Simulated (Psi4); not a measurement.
# A workflow on SeO2 (selenium dioxide)

Aim: a geometry optimisation (M06-2X/cc-pVTZ), then vibrational wavenumbers, then a single-point energy (MP2/def2-TZVPP) of SeO2 (selenium dioxide). 

Program for the calculation: Psi4 1.11.

**Measured values to compare with.**

NIST CCCBDB quotes, for the gas: dipole moment 2.62 D.

The results are compared with them further down.

## Step 1: Starting point

SeO2: 3 atoms, total charge 0, spin state singlet. SMILES: `O=[Se]=O`. The coordinates come from a PBE0-D4/def2-TZVP relaxation. The run starts from this shape.

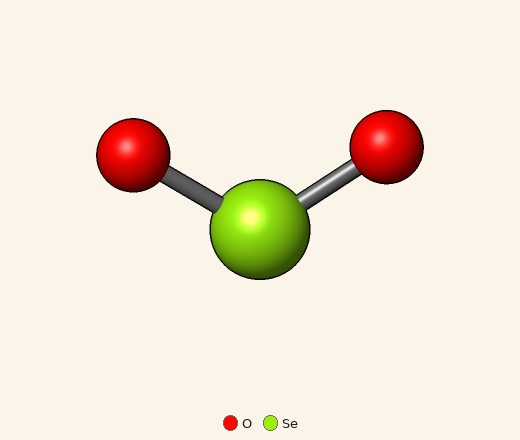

Viewed from a chosen angle; oxygen red, selenium green.

## Step 2: A geometry optimisation at M06-2X/cc-pVTZ (density fitting with def2-universal-jkfit) (run 1)

job.py

```python
import psi4

psi4.set_memory('1600 MB')
psi4.set_num_threads(1)
psi4.set_output_file('psi4.out', False)

m = psi4.geometry("""
0 1
O      0.450000    -1.291360     0.094840
Se    -0.515880    -0.067700    -0.261270
O      0.065880     1.359070     0.166440
""")

psi4.set_options({
    'basis': 'cc-pVTZ',
    'geom_maxiter': 60,
    'df_basis_scf': 'def2-universal-jkfit',
})

result, w = psi4.optimize("m06-2x", return_wfn=True)
print(f'm06-2x energy: {result:.10f} Eh')
m.save_xyz_file('final.xyz', False)
```

Run with:

```bash
python job.py
```

psi4.out:

```text
[...]
  Running in cs symmetry.
[...]
  Nuclear repulsion =  192.664803039660285
[...]
  Multiplicity = 1
[...]
  Nalpha       = 25
  Nbeta        = 25
[...]
    Number of basis functions: 103
[...]
   @DF-RKS iter   1: -2551.63805498575039   -2.49065e+00   1.79898e-02 DIIS/ADIIS
[...]
   @DF-RKS iter   8: -2551.99688490354993   -1.00044e-11   4.66402e-09 DIIS
[...]
  @DF-RKS Final Energy: -2551.99688490354993
   => Energetics <=
    Nuclear Repulsion Energy =            193.6472902994487981
    One-Electron Energy =               -3933.6201915966739762
    Two-Electron Energy =                1237.2915339239973491
    DFT Exchange-Correlation Energy =     -49.3155175303223245
    Empirical Dispersion Energy =           0.0000000000000000
    VV10 Nonlocal Energy =                  0.0000000000000000
    Total Energy =                      -2551.9968849035499261
[...]
  -Total Gradient:
     Atom            X                  Y                   Z
    ------   -----------------  -----------------  -----------------
       1        0.000710519804     0.000039707799     0.000000000000
       2        0.000858283373     0.000100861439     0.000000000000
       3        0.000700375030     0.000126166314     0.000000000000
[...]
    Final optimized geometry and variables:
    Molecular point group: cs
    Full point group: Cs
    Geometry (in Angstrom), charge = 0, multiplicity = 1:
    O            0.772351906522    -1.250670387720     0.000000000000
    SE          -0.246905774446    -0.029023081159     0.000000000000
    O            0.461280855851     1.395680458314     0.000000000000
[...]
```

The script printed:

```text
Optimizer: Optimization complete!
m06-2x energy: -2551.9968849035 Eh
```

Wall time 56 s (1 thread of Intel Xeon Platinum 8259CL at 2.50GHz (Skylake/Cascade Lake), shared host); peak memory 1.1 GiB.

Step by step:

```
step  energy from the first frame kept (eV)  largest force (eV/Å)
   0                                 0.0000                0.4783
   1                                -0.0037                0.0852
   2                                -0.0039                0.0444
```

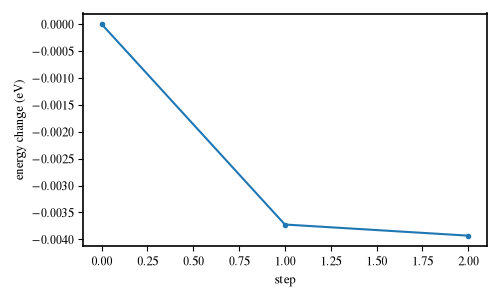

Energy along the run.

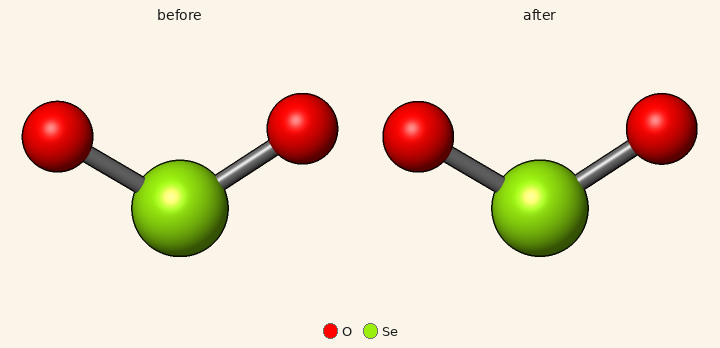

Before and after, at one scale.

After the run. Bond lengths: O1–Se2 1.591 Å, Se2–O3 1.591 Å. Angles: O1–Se2–O3 113.7°.

## Step 3: Vibrational wavenumbers at M06-2X/cc-pVTZ (density fitting with def2-universal-jkfit) (run 2)

job.py

```python
import psi4

psi4.set_memory('1600 MB')
psi4.set_num_threads(1)
psi4.core.set_output_file('output.dat', False)

geom = psi4.geometry("""
O
Se 1 1.591008
O 2 1.591009 1 113.72983
""")

psi4.set_options(dict(basis='cc-pVTZ', reference='rks', t=298.15, rotational_symmetry_number=2, df_basis_scf='def2-universal-jkfit'))

e_tot, wfn = psi4.frequencies('m06-2x', return_wfn=True)
print('E =', round(e_tot, 9))
print('wavenumbers / cm^-1:', wfn.frequencies().np.round(1))
for k in ('ZPVE', 'ENTHALPY', 'GIBBS FREE ENERGY'):
    print(f'{k}: {psi4.variable(k):.8f} Eh')
```

Run with:

```bash
python job.py
```

output.dat:

```text
[...]
  Running in cs symmetry.
[...]
  Nuclear repulsion =  193.647304919633768
[...]
  Multiplicity = 1
[...]
  Nalpha       = 25
  Nbeta        = 25
[...]
    Number of basis functions: 103
[...]
   @DF-RKS iter   1: -2551.63740139543143   -2.45557e+00   1.80155e-02 DIIS/ADIIS
[...]
  Running in c1 symmetry.
[...]
   @DF-RKS iter  12: -2551.99688490444942   -4.09273e-12   3.83225e-09 DIIS
[...]
  @DF-RKS Final Energy: -2551.99688490444942
   => Energetics <=
    Nuclear Repulsion Energy =            193.6472949453682304
    One-Electron Energy =               -3933.6202059924376044
    Two-Electron Energy =                1237.2915437213425776
    DFT Exchange-Correlation Energy =     -49.3155175787229467
    Empirical Dispersion Energy =           0.0000000000000000
    VV10 Nonlocal Energy =                  0.0000000000000000
    Total Energy =                      -2551.9968849044494164
[...]
  -Total Gradient:
     Atom            X                  Y                   Z
    ------   -----------------  -----------------  -----------------
       1        0.000571011780     0.000423915095     0.000000335414
       2        0.000723242218     0.000473353053     0.000000420005
       3        0.000619003694     0.000351637050     0.000000355407
[...]
  ==> Harmonic Vibrational Analysis <==
[...]
  Freq [cm^-1]                 394.5841           1048.4256           1092.1938
[...]
  IR activ [km/mol]            31.1556             15.9312             134.3297
[...]
  Total E_0, Enthalpy at 0 [K]                                                        -2551.99110928 [Eh]
[...]
  Total H, Enthalpy at  298.15 [K]                                                    -2551.98696164 [Eh]
[...]
  Total G, Gibbs energy at  298.15 [K]                                                -2552.01666638 [Eh]
[...]
```

On the terminal:

```text
Warning: used thermodynamics relations inappropriate for low-frequency modes: ['394.5841']
E = -2551.996884901
wavenumbers / cm^-1: [ 394.6 1048.4 1092.2]
ZPVE: 0.00577562 Eh
ENTHALPY: -2551.98696164 Eh
GIBBS FREE ENERGY: -2552.01666638 Eh
```

Wall time 3.3 min (1 thread of Intel Xeon Platinum 8259CL at 2.50GHz (Skylake/Cascade Lake), shared host); peak memory 1.1 GiB.

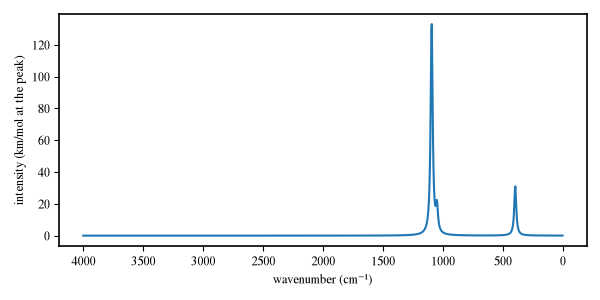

Harmonic infrared spectrum, unscaled, lines broadened by 10 cm⁻¹.

## Step 4: The energy at MP2/def2-TZVPP (density fitting, density fitting for correlation) (run 3)

calc.dat

```
memory 1600 MB

molecule m {
  0 1
  O
  Se 1 1.591008
  O 2 1.591009 1 113.72983
  symmetry c1
}

set {
  basis           def2-TZVPP
  reference       rhf
  num_frozen_docc 11
}

E, wfn = energy("mp2", return_wfn=True)
print_variables()
```

Run with:

```bash
psi4 -n 1 calc.dat calc.out
```

calc.out:

```text
[...]
  Running in c1 symmetry.
[...]
  Nuclear repulsion =  193.647304919633768
[...]
  Multiplicity = 1
[...]
  Nalpha       = 25
  Nbeta        = 25
[...]
    Number of basis functions: 110
[...]
   @DF-RHF iter   1: -2549.17855410515767   -2.93981e+00   1.44699e-02 DIIS/ADIIS
[...]
   @DF-RHF iter  13: -2549.53141748711323   -1.81899e-12   3.07835e-09 DIIS
[...]
  @DF-RHF Final Energy: -2549.53141748711323
   => Energetics <=
    Nuclear Repulsion Energy =            193.6473049196337683
    One-Electron Energy =               -3933.2294346466251227
    Two-Electron Energy =                1190.0507122398778392
    Total Energy =                      -2549.5314174871136856
[...]
 Multipole Moments:
 ------------------------------------------------------------------------------------
     Multipole            Electronic (a.u.)      Nuclear  (a.u.)        Total (a.u.)
 ------------------------------------------------------------------------------------
 L = 1.  Multiply by 2.5417464519 to convert [e a0] to [Debye]
 Dipole X            :         -3.4612664            2.3489803           -1.1122861
 Dipole Y            :         -2.2593885            1.5333299           -0.7260587
 Dipole Z            :          0.0000000            0.0000000            0.0000000
 Magnitude           :                                                    1.3282852
[...]
```

It took 5.1 s on 1 thread of Intel Xeon Platinum 8259CL at 2.50GHz (Skylake/Cascade Lake), shared host; peak memory 0.27 GiB.

## Step 5: What came out

| quantity | value |
| --- | --- |
| run 1, M06-2X/cc-pVTZ: total energy at the end | -2551.99688 Eh |
| run 1, M06-2X/cc-pVTZ: dipole moment | 2.96 D |
| run 1, M06-2X/cc-pVTZ: HOMO energy | -10.66 eV |
| run 1, M06-2X/cc-pVTZ: LUMO energy | -3.04 eV |
| run 1, M06-2X/cc-pVTZ: HOMO–LUMO gap | 7.61 eV |
| run 2, M06-2X/cc-pVTZ: lowest harmonic wavenumber | 395 cm⁻¹ |
| run 2, M06-2X/cc-pVTZ: highest harmonic wavenumber | 1092 cm⁻¹ |
| run 2, M06-2X/cc-pVTZ: zero-point energy | 15.2 kJ/mol |
| run 2, M06-2X/cc-pVTZ: ideal-gas entropy at 298.15 K (symmetry number 2 as used) | 62.5 cal/(mol K) |
| run 3, MP2/def2-TZVPP: total energy | -2550.30486 Eh |
| run 3, MP2/def2-TZVPP: HOMO energy (Hartree–Fock orbitals) | -12.97 eV |
| run 3, MP2/def2-TZVPP: LUMO energy (Hartree–Fock orbitals) | -0.70 eV |
| run 3, MP2/def2-TZVPP: HOMO–LUMO gap (Hartree–Fock orbitals) | 12.27 eV |
| run 3, MP2/def2-TZVPP: correlation energy (11 core orbitals frozen) | -773.4 mEh |

The optimisation (run 1, M06-2X/cc-pVTZ) took 3 steps and changed the energy by -0.004 eV. All 3 modes (run 2, M06-2X/cc-pVTZ) are real, so the shape is a minimum at this level. At M06-2X/cc-pVTZ: Experiment gives 2.62 D for the dipole moment (NIST CCCBDB), so the computed value is 0.34 D (13 %) too high.
